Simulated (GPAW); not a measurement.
Two runs on GaP (P6_3mc).

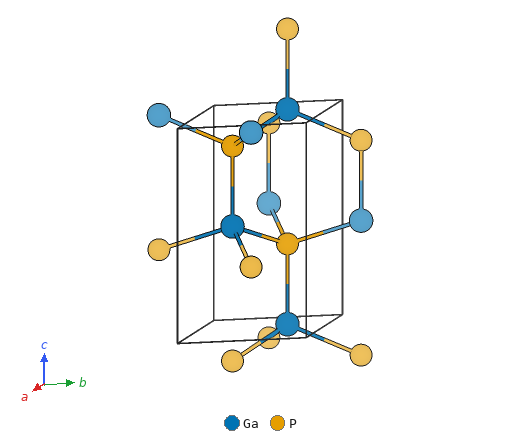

The structure (gallium blue, phosphorus orange). Some periodic images of atoms are drawn too.

```xyz
4
Lattice="3.8417 0.0000 0.0000 -1.9209 3.3270 0.0000 0.0000 0.0000 6.3329" Properties=species:S:1:pos:R:3 pbc="T T T"
Ga    1.9209    1.1090    3.1668
Ga    0.0000    2.2180    0.0003
P     1.9209    1.1090    5.5346
P     0.0000    2.2180    2.3682
```

The cell and positions are those that the Materials Project relaxed with its own functionals (PBE, PBE+U or r2SCAN), kept fixed. This is not the form that GaP usually takes at ambient conditions.

The first (GPAW, G0W0 on LDA, PAW, 3×3×2 mesh, 241 bands, screening to 120 eV, Godby-Needs plasmon pole) moved the gap on the mesh from 1.24 eV to 2.36 eV.

Q: What gap does the second give (GPAW, G0W0 on LDA, extrapolated in the cutoff, PAW, 3×3×2 mesh, screening to 200 eV, Godby-Needs plasmon pole)?

2.44 eV, that is +0.08 eV from the first. 

These stock PAW sets were not made for GW; the filled d or f shell of Ga lies in the frozen core, which bears on start and correction.

In the G0W0, extrapolated in the cutoff run levels were corrected at 1 k point alone, so a gap called «on the mesh» is the least over those, and an edge elsewhere would be missed.

Wall times in the study that this comes from, which may hold more runs than are used here (GPAW, LDA, GaP, 4 atoms, cutoff 450 eV), all on 4 MPI ranks of Arm Neoverse V2, shared host:

| run | k-mesh | bands | screening cutoff | frequencies | wall time |
| --- | --- | --- | --- | --- | --- |
| SCF | 6×6×4 | – | – | – | 3.7 s |
| states at fixed density | 3×3×2 | 529 | – | – | 13 s |
| G0W0 | 3×3×2 | 241 | 120 eV | plasmon pole | 17 s |
| G0W0 | 3×3×2 | – | 200 eV | plasmon pole | 5 min |

Each time is that of one step. Some steps read the files of earlier runs, which need not all be listed here.

[Paths, hosts, dates, memory and timing lines, banners, echoed tables and standing remarks are left out of the program output.]

[Logs are printed without paths, hosts, clocks, repeated set-up lines and the standing remarks that a program may print on its own settings, such as how far it seeks lower states.]

[Runs of the session that timed out or met a known fault of the program may be left out.]

[Hosts, paths, dates, database ids (printed as entryN), source tags and the programs' standing remarks are cut or masked in the printed files.]
